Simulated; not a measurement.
# What the image correction does: Li_Mg in Li₆MgBr₈

Li on a Mg site (Li_Mg) in Li₆MgBr₈ (Fm3̄m), in a supercell of 60 atoms, by PBEsol. The same total energies are turned into formation energies twice: with the image charges screened by the host's static dielectric constant, and with the electronic dielectric constant.

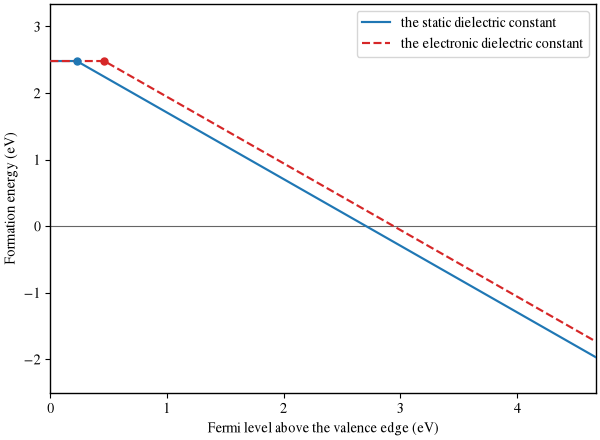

```
charge state  static dielectric constant (eV)  the electronic dielectric constant (eV)  difference (eV)
           0                             2.48                                     2.48             0.00
          −1                             2.71                                     2.94             0.24
```

The ions were relaxed, so their share of the screening is missing; the state −1 shifts up by 0.24 eV, while the neutral one stays. ε(0/−1) moves from 0.23 to 0.46 eV above the valence edge. Energies are for the Fermi level at the valence edge, with pure elements as references.

Unless a measurement is named, the values are calculated.

Wall times in the study that this comes from, which may hold more runs than are used here, all on 4 threads of Arm Neoverse V1, shared host:

| run | level | formula | atoms | charge | k-mesh | cutoff | runs | wall time |
| --- | --- | --- | --- | --- | --- | --- | --- | --- |
| relaxation of atoms | PBEsol | Li25Mg3Br32 | 60 | -1 | 1×1×1 | 420 eV | 1 | 47 s |
| relaxation of atoms | PBEsol, spin-polarised | Li25Mg3Br32 | 60 | 0 | 1×1×1 | 420 eV | 1 | 2.8 min |
| relaxation of atoms | PBEsol | Li6MgBr8 | 60 | 0 | 1×1×1 | 420 eV | 1 | 14 s |
| SCF and bands | PBEsol | Li6MgBr8 | 15 | 0 | 5×5×5 | 420 eV | 2 | 17 s each |
| SCF, from a saved state | PBEsol | Li25Mg3Br32 | 60 | -1 | 2×2×2 | 420 eV | 1 | 97 s |
| SCF, from a saved state | PBEsol, spin-polarised | Li25Mg3Br32 | 60 | 0 | 2×2×2 | 420 eV | 1 | 3.9 min |
| SCF and fields at the nuclei, from a saved state | PBEsol, spin-polarised | Li25Mg3Br32 | 60 | 0 | 2×2×2 | 420 eV | 1 | 5.6 min |
| SCF | PBEsol | Li6MgBr8 | 60 | 0 | 2×2×2 | 420 eV | 1 | 13 s |
| place-levels (post-processing) | PBEsol | Li25Mg3Br32 | 60 | 0 | – | – | 1 | 0.25 s |
| place-levels (post-processing) (altered settings) | PBEsol | Li25Mg3Br32 | 60 | 0 | – | – | 1 | 0.25 s |

Each time is that of one step. Some steps read the files of earlier runs, which need not all be listed here.
